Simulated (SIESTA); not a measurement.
# Er₂Si₃: 5 runs along one coordinate

System: Er₂Si₃ (Pmm2, 5 atoms in the cell).
Method: Kohn-Sham DFT of a periodic cell, PBEsol, PseudoDojo 0.4 standard with PseudoDojo 3+ lanthanides (4f in the core), converted to PSML, spin-polarised (SIESTA 5.4.2).

The 5 runs differ only in the geometry, by an even scaling of the cell at fixed fractional positions. The structure derives from a Materials Project entry.

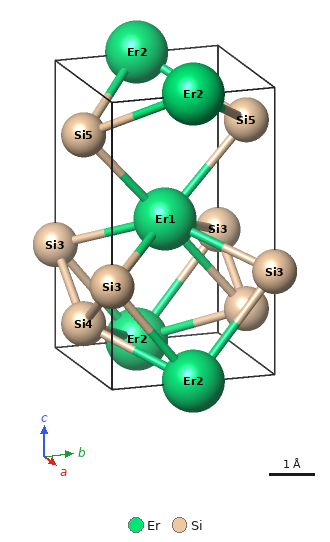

Figure 1. The structure of run 3 (ball-and-stick view of the cell of the calculation, seen slightly off an axis; atoms are numbered from 1 in the order of the input). An atom can appear more than once, as a periodic image.

### Input of run 3
```
SystemName                      Er2Si3
SystemLabel                     Er2Si3
NumberOfSpecies                 2
NumberOfAtoms                   5
%block ChemicalSpeciesLabel
  1  68 Er
  2  14 Si
%endblock ChemicalSpeciesLabel

LatticeConstant                 1.0 Ang
%block LatticeVectors
     3.8409301420     0.0000000000     0.0000000000
     0.0000000000     3.8965490770     0.0000000000
     0.0000000000     0.0000000000     6.7174743331
%endblock LatticeVectors
AtomicCoordinatesFormat         Fractional
%block AtomicCoordinatesAndAtomicSpecies
     0.5000000000     0.5000000000     0.4950257500  1  Er
     0.0000000000     0.5000000000     0.0034513000  1  Er
     0.0000000000     0.0000000000     0.3588921500  2  Si
     0.5000000000     0.0000000000     0.1564339700  2  Si
     0.5000000000     0.0000000000     0.8141968300  2  Si
%endblock AtomicCoordinatesAndAtomicSpecies

%block kgrid.MonkhorstPack
    7   0   0  0.0
    0   7   0  0.0
    0   0   4  0.0
%endblock kgrid.MonkhorstPack
XC.Functional                   GGA
XC.Authors                      PBEsol
PAO.BasisSize                   DZP
PAO.EnergyShift                 0.003 Ry
Mesh.Cutoff                     800 Ry
Spin                            polarized
%block DM.InitSpin
    1   3.000
    2   3.000
    3   0.000
    4   0.000
    5   0.000
%endblock DM.InitSpin
OccupationFunction              FD
ElectronicTemperature           0.05 eV
MaxSCFIterations                200
SCF.MustConverge                false
SCF.Mixer.Method                Pulay
SCF.Mixer.Weight                0.1
SCF.Mixer.History               10
SCF.DM.Tolerance                5.0e-05
SCF.H.Tolerance                 1.0e-03 eV
WriteForces                     true
Charge.Mulliken                 end
%block SyntheticAtoms
  1
  6 6 5 5
  2.0 0.0 1.0 0.0
%endblock SyntheticAtoms
%block PAO.Basis
  Er 5
  n=5 0 2
    3.497 0.000
  n=6 0 2
    8.378 0.000
  n=5 1 2
    4.240 0.000
  n=6 1 1
    8.378
  n=5 2 2
    8.686 0.000
%endblock PAO.Basis
```

Command:
```bash
siesta < Er2Si3.fdf > Er2Si3.out 2>&1
```

Run 2 differs from it as follows:
```diff
-     3.8409301420     0.0000000000     0.0000000000
-     0.0000000000     3.8965490770     0.0000000000
-     0.0000000000     0.0000000000     6.7174743331
+     3.8146215757     0.0000000000     0.0000000000
+     0.0000000000     3.8698595471     0.0000000000
+     0.0000000000     0.0000000000     6.6714627909
```

### Results, with one run withheld

```tsv
run	volume per atom (Å³)	free energy per atom, from the lowest run given (meV)	pressure (GPa)
1	19.287	8.19	3.82
2	19.697	?	?
3	20.107	0.00	−0.44
4	20.518	3.52	−2.26
5	20.928	11.49	−3.92
```

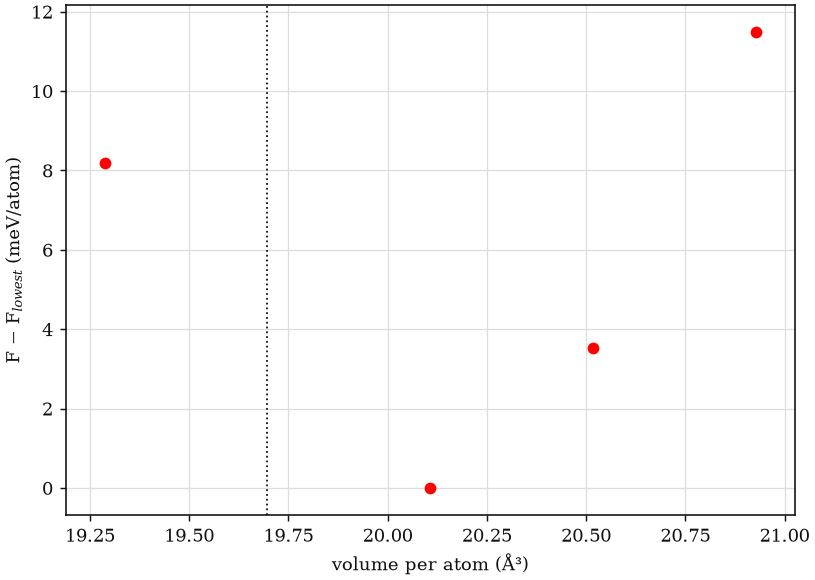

Figure 2. Free energy per atom of the runs given; the dotted line marks run 2.

What should run 2 give?

A quadratic polynomial in V^(−2/3) (the Birch–Murnaghan form), fitted to the 4 runs given, misses them by at most 0.01 meV per atom. With x = V^(−2/3) − 0.13485 Å⁻², it reads F = 0.34814 − 1195.3 x + 7.3048e+05 x² (meV per atom). At run 2 it gives 1.38 meV per atom, and the run itself gives 1.37. The slope of the fit gives a pressure −dF/dV of 1.57 GPa there, and the run prints 1.57 GPa. The fit has its minimum at 20.012 Å³ per atom, where V d²F/dV² gives 95.7 GPa. Cell shape and fractional positions are held, so this is the stiffness under even scaling; the relaxed bulk modulus wasn't computed.

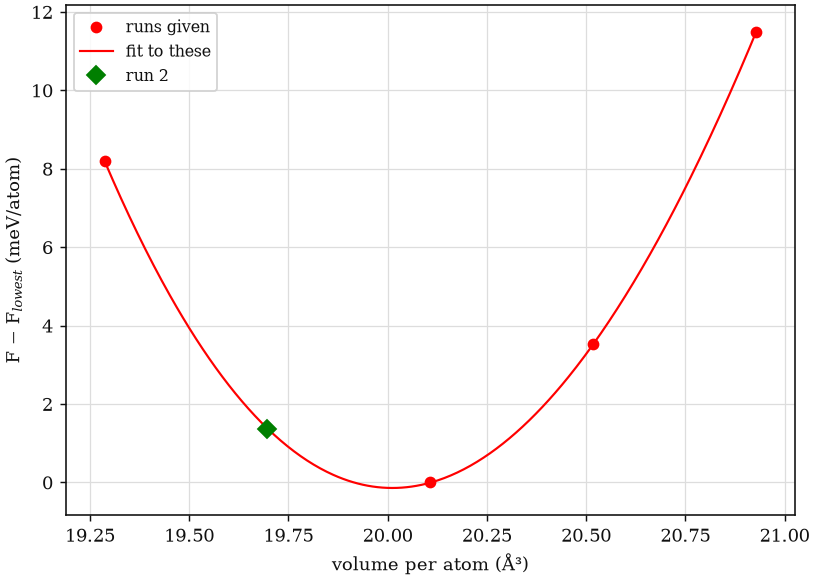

Figure 3. The fit and the withheld run.

### Some lines of the output (run 2)
```
[...]
outcell: Cell volume (Ang**3)        :     98.4845
stepf: Fermi-Dirac step function
siesta: Etot    =     -2796.290987
siesta: FreeEng =     -2796.302185
        iscf     Eharris(eV)        E_KS(eV)     FreeEng(eV)     dDmax    Ef(eV) dHmax(eV)
siesta: E_KS(eV) =            -2798.9615
siesta: E_KS - E_eggbox =     -2798.9615
siesta: Etot    =     -2798.961488
siesta: FreeEng =     -2798.972361
siesta:         Fermi =      -4.978030
siesta: Cell volume =         98.484465 Ang**3
    Orbital volume contribution        =           7.092593 eV
```

Notes on the run: xc_check: WARNING: Pseudopotential generated with GGA PBE functional. Points of doubt noted for this run: mulliken charges of long orbitals; trivalent lanthanide file without f moment. With a small basis of atomic orbitals these values can differ much from converged plane-wave results.

Run times: 5 timed runs behind this (PBEsol single point; inputs of 5 atoms) took 6.1 to 6.7 min of wall time each (median 6.5 min), on one thread of Intel Xeon 6975P-C (Granite Rapids). The hosts were shared, so the times are rough.
